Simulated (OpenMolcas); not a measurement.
Multiconfigurational calculation, with input and output: Cr⁴⁺

- system: Cr⁴⁺, among 2 point charges of −1 e at 2.35 Å, linear (D∞h), whose field is part of the energies.
- method: state-averaged CASSCF, active space 2 electrons in the shell 3d, basis ANO-RCC-VDZP, DKH2 scalar Hamiltonian, spin-orbit coupling by RASSI with atomic mean-field integrals (OpenMolcas)

Summary:

- outcome: converged
- energy of the lowest spin-free term: −1047.80449 hartree
- energy of the lowest spin-orbit level: −1047.80711 hartree
- largest spread among components of a term: 0.0 cm⁻¹
- hardware: 1 thread of Arm Neoverse V2, 24 GiB of memory available, shared host
- wall time: 4.3 s

Remarks:

Without dynamic correlation the splittings between terms come out too large, often by 20 to 50 %. Caveats: point charges lack covalency, field too small at true ligand charges.

Input file:
```
&GATEWAY
Coord
1

Cr 0.0 0.0 0.0
Basis=ANO-RCC-VDZP
Group=XYZ
NoMove
AngMom=0.0 0.0 0.0
AMFI
XField
1 Angstrom 0
0.000000 0.000000 2.350000 -1.000000
&SEWARD
&RASSCF
FileOrb=start.orb
Symmetry=1
Spin=3
nActEl=2 0 0
Inactive=3 6
Ras2=5 0
CIRoot=10 10 1
SDav=10
CIMx=300
Iter=120 100
PrWF=0.3
OrbListing=Nothing
MaxOrb=0
>>> COPY $Project.JobIph JOB001
&RASSCF
FileOrb=start.orb
Symmetry=1
Spin=1
nActEl=2 0 0
Inactive=3 6
Ras2=5 0
CIRoot=15 15 1
SDav=15
CIMx=300
Iter=120 100
PrWF=0.3
OrbListing=Nothing
MaxOrb=0
>>> COPY $Project.JobIph JOB002
&RASSI
NrOfJobIphs=2 10 15
1 2 3 4 5 6 7 8 9 10
1 2 3 4 5 6 7 8 9 10 11 12 13 14 15
IphNames
JOB001
JOB002
EJob
SpinOrbit
DIPRint=1.0
SOCoupling=1000.0
Subsets=2
Property=9
'ANGMOM' 1 'ANGMOM' 2 'ANGMOM' 3 'MLTPL  1' 1 'MLTPL  1' 2 'MLTPL  1' 3
'AMFI' 1 'AMFI' 2 'AMFI' 3
SOProperty=3
'ANGMOM' 1 'ANGMOM' 2 'ANGMOM' 3
```

The file start.orb holds starting orbitals from an earlier step. A driver script formed the levels outside the program, from RASSI's spin-orbit matrix and the active-space energies, averaged over the components of each term or state.

Command:
```bash
OMP_NUM_THREADS=1 MOLCAS_MEM=1689 MOLCAS_PROJECT=a pymolcas a.inp > a.log  # once for each step of the input, in one work folder
```

Log (extracts):
```
--- SEWARD ---
Basis set label: CR.ANO-RCC...5S4P2D1F.

      Electronic valence basis set:
      ------------------
      Associated Effective Charge  24.000000 au
      Associated Actual Charge     24.000000 au
      Nuclear Model: Point charge

      Shell  nPrim  nBasis  Cartesian Spherical Contaminant
         s      21       5        X
         p      15       4        X
         d      10       2                 X
         f       6       1                 X
                  Relativistic Douglas-Kroll-Hess integrals:
                    - DKH order of Hamiltonian: 2
                    - DKH order of Properties : 0
                  Atomic mean-field integrals
--- RASSCF ---
Wave function specifications:
      -----------------------------

      Number of closed shell electrons          18
      Number of electrons in active shells       2
      Max number of holes in RAS1 space          0
      Max nr of electrons in RAS3 space          0
      Number of inactive orbitals                9
      Number of active orbitals                  5
      Number of secondary orbitals              20
      Spin quantum number                      1.0
      State symmetry                             1
Orbital specifications:
      -----------------------

      Symmetry species                           1   2
                                                ag  au
      Frozen orbitals                            0   0
      Inactive orbitals                          3   6
      Active orbitals                            5   0
      RAS1 orbitals                              0   0
      RAS2 orbitals                              5   0
      RAS3 orbitals                              0   0
      Secondary orbitals                         7  13
      Deleted orbitals                           0   0
      Number of basis functions                 15  19
      Number of CSFs                            10
      Number of root(s) required                10
      Iter CI   SX   CI       RASSCF       Energy    max ROT     max BLB   max BLB  Level Ln srch  Step   QN
          iter iter root      energy       change     param      element    value   shift minimum  type update
 Nr of preliminary CI iterations:   1
      Total energies have been shifted. Add                -1000.00 au
        1   1    8    0   -47.31902139    0.00E+00   2.91E-01*   6  12 2 -6.04E-01*  0.00   0.00    SX    NO
        2   1    7    0   -47.76183306   -4.43E-01*  3.20E-02    5  11 2  1.78E-01*  0.00   0.00    SX    NO
        3   1    6    0   -47.77288793   -1.11E-02*  2.42E-02    6  12 2 -3.03E-02*  0.00   0.00    SX    NO
        4   1    6    0   -47.77396618   -1.08E-03* -9.69E-03    5  11 2  1.47E-02*  0.00   0.00    SX    NO
        5   1    6    0   -47.77414910   -1.83E-04*  3.27E-03    6  12 2 -6.08E-03*  0.00   0.69    QN   YES
        6   1    5    0   -47.77419375   -4.46E-05* -6.41E-04    6   9 1  1.64E-04*  0.00   1.01    QN   YES
        7   1    5    0   -47.77419381   -6.65E-08*  2.57E-04    6   9 1 -1.07E-04*  0.00   0.64    QN   YES
        8   1    3    0   -47.77419384   -3.04E-08*  6.81E-07    3  10 1  1.56E-06   0.00   1.00    QN   YES
        9   1    2    0   -47.77419384   -2.96E-12   5.59E-08    6  12 2 -1.66E-07   0.00   1.01    QN   YES
      Convergence after  9 iterations
       10   1    2    0   -47.77419384    6.82E-13   5.59E-08    6  12 2 -3.20E-08   0.00   1.01    QN   YES
      Natural orbitals and occupation numbers for root  1
      sym 1:   0.500000   0.500000  -0.000000   0.500000   0.500000
      Natural orbitals and occupation numbers for root  2
      sym 1:   0.500000   0.500000   0.000000   0.500000   0.500000
      Natural orbitals and occupation numbers for root  3
      sym 1:   0.293830   0.706170  -0.000000   0.706170   0.293830
::    RASSCF root number  1 Total energy:  -1047.80449187
::    RASSCF root number  2 Total energy:  -1047.80449187
::    RASSCF root number  3 Total energy:  -1047.79926995
::    RASSCF root number  4 Total energy:  -1047.79921148
::    RASSCF root number  5 Total energy:  -1047.79921148
::    RASSCF root number  6 Total energy:  -1047.79894375
::    RASSCF root number  7 Total energy:  -1047.79894375
::    RASSCF root number  8 Total energy:  -1047.72287253
::    RASSCF root number  9 Total energy:  -1047.70725087
::    RASSCF root number 10 Total energy:  -1047.70725087
--- RASSCF ---
Wave function specifications:
      -----------------------------

      Number of closed shell electrons          18
      Number of electrons in active shells       2
      Max number of holes in RAS1 space          0
      Max nr of electrons in RAS3 space          0
      Number of inactive orbitals                9
      Number of active orbitals                  5
      Number of secondary orbitals              20
      Spin quantum number                      0.0
      State symmetry                             1
Orbital specifications:
      -----------------------

      Symmetry species                           1   2
                                                ag  au
      Frozen orbitals                            0   0
      Inactive orbitals                          3   6
      Active orbitals                            5   0
      RAS1 orbitals                              0   0
      RAS2 orbitals                              5   0
      RAS3 orbitals                              0   0
      Secondary orbitals                         7  13
      Deleted orbitals                           0   0
      Number of basis functions                 15  19
      Number of CSFs                            15
      Number of root(s) required                15
      Iter CI   SX   CI       RASSCF       Energy    max ROT     max BLB   max BLB  Level Ln srch  Step   QN
          iter iter root      energy       change     param      element    value   shift minimum  type update
 Nr of preliminary CI iterations:   1
      Total energies have been shifted. Add                -1000.00 au
        1   1    5    0   -47.68914428    0.00E+00   1.49E-02    4  11 1 -7.47E-03*  0.00   0.00    SX    NO
        2   1    6    0   -47.68967478   -5.30E-04*  4.20E-03    6  12 2 -8.38E-03*  0.00   0.00    SX    NO
        3   1    6    0   -47.68972686   -5.21E-05*  1.85E-03    6  12 2  3.16E-03*  0.00   0.00    SX    NO
        4   1    6    0   -47.68973572   -8.87E-06*  7.68E-04    6  12 2 -1.33E-03*  0.00   0.00    SX    NO
        5   1    5    0   -47.68973730   -1.57E-06*  2.25E-04    6  12 2  5.55E-04*  0.00   0.70    QN   YES
        6   1    4    0   -47.68973764   -3.44E-07*  1.95E-05    6   9 1 -5.27E-06   0.00   1.00    QN   YES
        7   1    4    0   -47.68973764   -1.16E-10   6.08E-06    6   9 1  2.39E-06   0.00   0.68    QN   YES
      Convergence after  7 iterations
        8   1    4    0   -47.68973764   -3.18E-11   6.08E-06    3  10 1 -1.32E-08   0.00   0.68    QN   YES
      Natural orbitals and occupation numbers for root  1
      sym 1:   0.655884   0.179532   0.655884   0.179532   0.329168
      Natural orbitals and occupation numbers for root  2
      sym 1:   0.464330   0.535670   0.464330   0.535670  -0.000000
      Natural orbitals and occupation numbers for root  3
      sym 1:   0.464330   0.535670  -0.000000   0.464330   0.535670
::    RASSCF root number  1 Total energy:  -1047.73119093
::    RASSCF root number  2 Total energy:  -1047.72983538
::    RASSCF root number  3 Total energy:  -1047.72983538
::    RASSCF root number  4 Total energy:  -1047.72520302
::    RASSCF root number  5 Total energy:  -1047.72520302
::    RASSCF root number  6 Total energy:  -1047.70233050
::    RASSCF root number  7 Total energy:  -1047.70233050
::    RASSCF root number  8 Total energy:  -1047.69173577
::    RASSCF root number  9 Total energy:  -1047.69173577
::    RASSCF root number 10 Total energy:  -1047.68310023
::    RASSCF root number 11 Total energy:  -1047.68310023
::    RASSCF root number 12 Total energy:  -1047.67714721
::    RASSCF root number 13 Total energy:  -1047.67714721
::    RASSCF root number 14 Total energy:  -1047.67503424
::    RASSCF root number 15 Total energy:  -1047.52113519
--- RASSI ---
SPIN-FREE ENERGIES:
  (Shifted by EMIN (a.u.) =      -1047.8044918699)

 SF State       Relative EMIN(au)   Rel lowest level(eV)    D:o, cm**(-1)      L_eff

     1             0.0000000000        0.0000000000              0.0000         3.0
     2             0.0000000000        0.0000000000              0.0000         3.0
     3             0.0052219205        0.1420956967           1146.0791         3.0
     4             0.0052803875        0.1436866638           1158.9111         3.0
     5             0.0052803875        0.1436866638           1158.9111         3.0
     6             0.0055481159        0.1509719260           1217.6707         3.0
     7             0.0055481159        0.1509719260           1217.6707         3.0
    11             0.0733009356        1.9946200712          16087.6958         2.0
    12             0.0746564859        2.0315064737          16385.2047         2.0
    13             0.0746564859        2.0315064737          16385.2047         2.0
    14             0.0792888457        2.1575594066          17401.8902         2.0
    15             0.0792888457        2.1575594066          17401.8902         2.0
     8             0.0816193422        2.2209754463          17913.3750         1.0
    10             0.0972409976        2.6460623452          21341.9321         1.0
     9             0.0972409976        2.6460623452          21341.9321         1.0
    16             0.1021613660        2.7799523896          22421.8281         4.0
    17             0.1021613660        2.7799523896          22421.8281         4.0
    18             0.1127561004        3.0682498002          24747.1036         4.0
    19             0.1127561004        3.0682498002          24747.1036         4.0
    20             0.1213916413        3.3032348397          26642.3857         4.0
    21             0.1213916413        3.3032348397          26642.3857         4.0
    22             0.1273446564        3.4652246325          27948.9215         4.0
    23             0.1273446564        3.4652246325          27948.9215         4.0
    24             0.1294576278        3.5227215128          28412.6651         4.0
    25             0.2833566754        7.7105279405          62189.6019         0.0
     Dipole printing threshold changed to   1.00000000E+00
Eigenvalues of complex Hamiltonian:
   -----------------------------------
  (Shifted by EMIN (a.u.) =      -1047.8044918699)

 SO State       Relative EMIN(au)   Rel lowest level(eV)    D:o, cm**(-1)     J-value

     1            -0.0026159750        0.0000000000              0.0000         1.3
     2            -0.0026159750        0.0000000000              0.0000         1.3
     3            -0.0002590436        0.0641353703            517.2866         1.5
     4            -0.0002590436        0.0641353703            517.2866         1.5
     5             0.0022056575        0.1312033032           1058.2260         1.8
     6             0.0022056575        0.1312033032           1058.2260         1.8
     7             0.0022411040        0.1321678523           1066.0056         2.0
     8             0.0022912277        0.1335317869           1077.0065         1.6
     9             0.0022912277        0.1335317869           1077.0065         1.6
    10             0.0041594218        0.1843679370           1487.0277         2.2
    11             0.0041594218        0.1843679370           1487.0277         2.2
    12             0.0045048162        0.1937665990           1562.8330         2.8
    13             0.0045048162        0.1937665990           1562.8330         2.8
    14             0.0047811807        0.2012868595           1623.4880         3.0
    15             0.0070559747        0.2631871571           2122.7476         2.7
    16             0.0070559747        0.2631871571           2122.7476         2.7
    17             0.0076483284        0.2793059244           2252.7542         3.5
    18             0.0076483284        0.2793059244           2252.7542         3.5
    19             0.0076581049        0.2795719556           2254.8999         4.0
    20             0.0077012901        0.2807470845           2264.3779         3.9
    21             0.0077012901        0.2807470845           2264.3779         3.9
    22             0.0729968511        2.0575298147          16595.0971         2.0
    23             0.0743043129        2.0931076630          16882.0518         1.8
    24             0.0743043129        2.0931076630          16882.0518         1.8
    25             0.0790888557        2.2233017059          17932.1376         1.0
    26             0.0790888557        2.2233017059          17932.1376         1.0
    27             0.0818178009        2.2975600865          18531.0718         1.5
    28             0.0819103866        2.3000794728          18551.3920         1.3
    29             0.0819103866        2.3000794728          18551.3920         1.3
    30             0.0964692356        2.6962459362          21746.6901         1.0
    31             0.0965814921        2.6993005919          21771.3275         1.2
    32             0.0973783068        2.7209830229          21946.2081         1.4
    33             0.0973783068        2.7209830229          21946.2081         1.4
    34             0.0982784395        2.7454768807          22143.7644         1.0
    35             0.0982784395        2.7454768807          22143.7644         1.0
    36             0.1021848529        2.8517758068          23001.1231         1.6
    37             0.1021848529        2.8517758068          23001.1231         1.6
    38             0.1127782541        3.1400369366          25326.1059         2.9
    39             0.1127782541        3.1400369366          25326.1059         2.9
    40             0.1214149003        3.3750520541          27221.6306         3.5
    41             0.1214149003        3.3750520541          27221.6306         3.5
Weights of the five most important spin-orbit-free states for each spin-orbit state.

 SO State  Total energy (au)           Spin-free states, spin, and weights
 -------------------------------------------------------------------------------------------------------
    1        -0.002616       2 1.0  0.4829    1 1.0  0.4829    5 1.0  0.0274    4 1.0  0.0048    6 1.0  0.0006
    2        -0.002616       1 1.0  0.4829    2 1.0  0.4829    4 1.0  0.0274    5 1.0  0.0048    7 1.0  0.0006
    3        -0.000259       2 1.0  0.9360    1 1.0  0.0292    4 1.0  0.0174    5 1.0  0.0174   18 0.0  0.0000
    4        -0.000259       1 1.0  0.9360    2 1.0  0.0292    5 1.0  0.0174    4 1.0  0.0174   19 0.0  0.0000
    5         0.002206       5 1.0  0.2494    4 1.0  0.2494    7 1.0  0.2383    3 1.0  0.1447    6 1.0  0.1172
    6         0.002206       4 1.0  0.2494    5 1.0  0.2494    6 1.0  0.2383    3 1.0  0.1447    7 1.0  0.1172
    7         0.002241       3 1.0  0.4598    6 1.0  0.2695    7 1.0  0.2695   11 0.0  0.0012   24 0.0  0.0000
    8         0.002291       2 1.0  0.4999    1 1.0  0.4999   17 0.0  0.0001   16 0.0  0.0001   25 0.0  0.0000
    9         0.002291       2 1.0  0.4999    1 1.0  0.4999   16 0.0  0.0001   17 0.0  0.0001   25 0.0  0.0000
   10         0.004159       5 1.0  0.5839    7 1.0  0.1909    6 1.0  0.1909    2 1.0  0.0133    1 1.0  0.0133
   11         0.004159       4 1.0  0.5839    6 1.0  0.1909    7 1.0  0.1909    2 1.0  0.0133    1 1.0  0.0133
   12         0.004505       3 1.0  0.5309    4 1.0  0.1962    5 1.0  0.1962    7 1.0  0.0434    6 1.0  0.0334
```

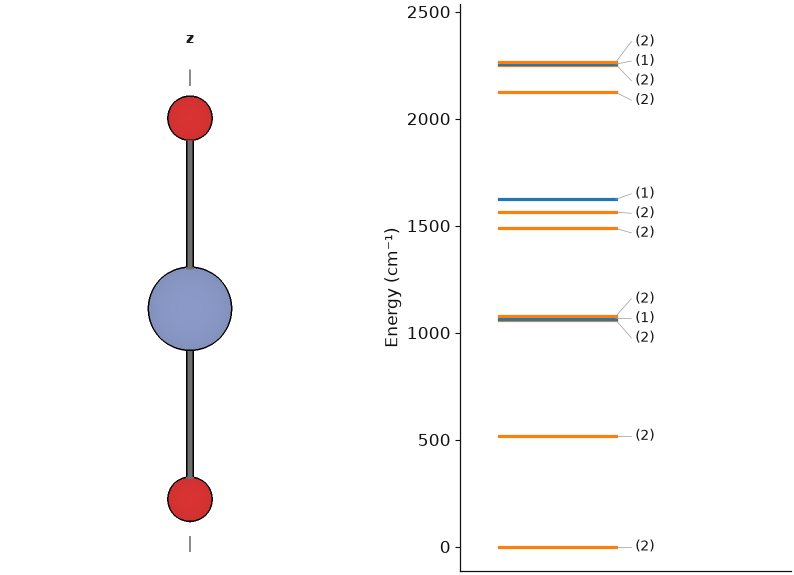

**Figure 1.** Cr⁴⁺ (3d²) among 2 point charges of −1 e at 2.35 Å, arranged as: linear (D∞h), with its levels. Labels give the representation in O, Td, D4 or D3 as the site allows (double group for half-integer spin) where it could be assigned and, in brackets, the degeneracy; spin-free states, where drawn, share the zero of the spin-orbit levels. The ground level is doubly degenerate, 100 % from states of spin multiplicity 3. Its principal g values are 0.00, 0.00 and 2.07, easy-axis. The next level lies at 517 cm⁻¹.
